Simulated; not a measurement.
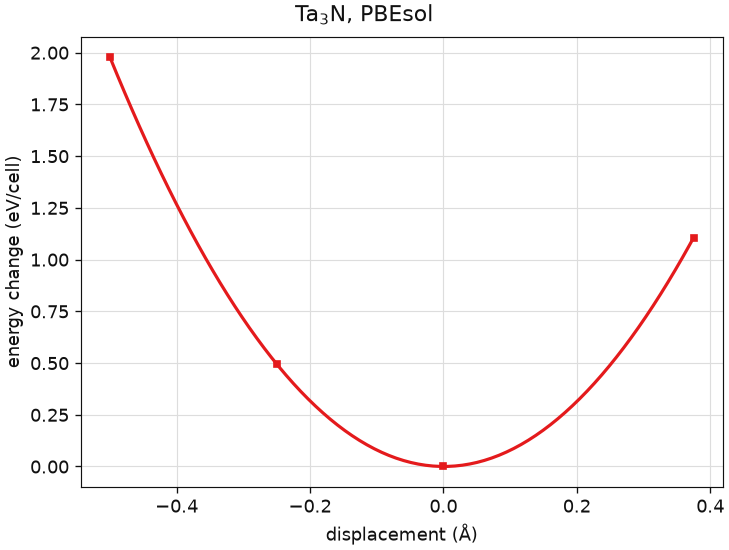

The figure shows the energy change against displacement for Ta₃N, space group P-3m1 (No. 164).

The given structure:
```yaml
crystal:
  lattice:
    - [3.00050, 0.00000, 0.00000]
    - [-1.50025, 2.59851, 0.00000]
    - [0.00000, 0.00000, 7.44993]
  atoms:
    - { symbol: Ta, position: [0.00000, 0.00000, 0.50000] }
    - { symbol: Ta, position: [0.33333, 0.66667, 0.17259] }
    - { symbol: Ta, position: [0.66667, 0.33333, 0.82741] }
    - { symbol: N, position: [0.00000, 0.00000, 0.00000] }
```

Computed with an electronic-structure code: all atoms of one element of a crystal moved along a line, all else fixed, by plane-wave density functional theory with PAW datasets, free energies less that of the undisturbed cell, pressure positive in compression; scalar-relativistic. Level: PBEsol, no spin polarisation.

```json
{"setting": "wave cutoff", "value": "420 eV"}
{"setting": "k mesh", "value": "18×18×8"}
{"setting": "occupations", "value": "Gaussian"}
{"setting": "smearing width", "value": "0.15 eV"}
{"setting": "k shift", "value": "(0, 0, 0) (mesh steps)"}
{"setting": "start", "value": "relaxed"}
{"setting": "moved element", "value": "Ta"}
{"setting": "direction", "value": "(-0.5015, -0.2895, -0.8153) (Cartesian unit vector)"}
```

From this curve and the settings, what does the calculation give for the force along the direction (sum over moved atoms) and pressure at the same points?

The force along the direction (sum over moved atoms) falls from 8.1 eV/Å at displacement −0.500 Å to −5.9 eV/Å at 0.375 Å, and changes sign near 0.00 Å. The pressure goes from 17.3 GPa at displacement −0.500 Å to 9.8 GPa at 0.375 Å, not monotonically, with a low of 0.0 GPa at 0.000 Å.

| displacement (Å) | force along the direction (sum over moved atoms) (eV/Å) | pressure (GPa) |
| --- | --- | --- |
| −0.500 | 8.1 | 17.3 |
| −0.250 | 3.9 | 4.4 |
| 0.000 | 0.0 | 0.0 |
| 0.375 | −5.9 | 9.8 |

Run times: 4 of the runs behind this (PBEsol single point; inputs of 4 atoms) needed 16 to 95 s of wall time each, on one thread of Arm Neoverse V2. Launch command: `dft run input.yaml --threads 1 --pin off --max-ram 2560MiB --backend cpu --events-out ev --progress --plain --runs-dir out`. The hosts were shared with other jobs. The program was a development build.
